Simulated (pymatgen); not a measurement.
# VCo₃ seen with X-rays and with neutrons

VCo₃, hexagonal, space group P6₃/mmc (No. 194), a = 4.924 Å and c = 12.011 Å (computed by DFT). Both patterns were computed from this one structure by kinematic theory, for Cu Kα radiation (1.5418 Å) and neutrons of 2.0775 Å (nuclear scattering alone). The axis Q = 4π sin θ/λ doesn’t depend on the wavelength, so lines of the same planes stand at the same place.

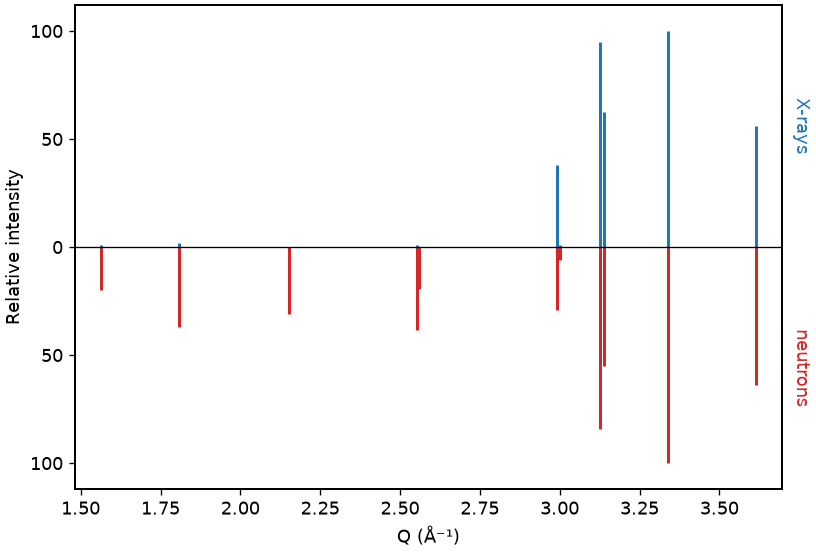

(203), at d = 1.882 Å, is the strongest line with both in the range shown. (110) goes from 1 % with X-rays to 39 % with neutrons. X-rays scatter from electrons, so Co with 27 of them outweighs V with 23, and the atoms' scattering falls off towards high Q. Neutrons scatter from nuclei, without such a fall-off, and with scattering lengths that have nothing to do with the number of electrons: 2.5 fm for Co and −0.4 fm for V. The negative sign of V means a phase opposite to that of the other nuclei. The X-ray pattern was computed with B factors of 1.3 to 1.5 Å², the neutron pattern with the atoms at rest. Both patterns are scaled to their strongest line in the range shown; lines under about 1 % are missing. The structure is taken as given: this run doesn't tell whether it is the form that the compound takes at room conditions.

What the underlying runs cost (pymatgen, VCo3), all on 1 thread of Arm Neoverse V2, shared host:

| run | wall time |
| --- | --- |
| X-ray powder pattern | 1.3 s |
| neutron powder pattern | 1.3 s |
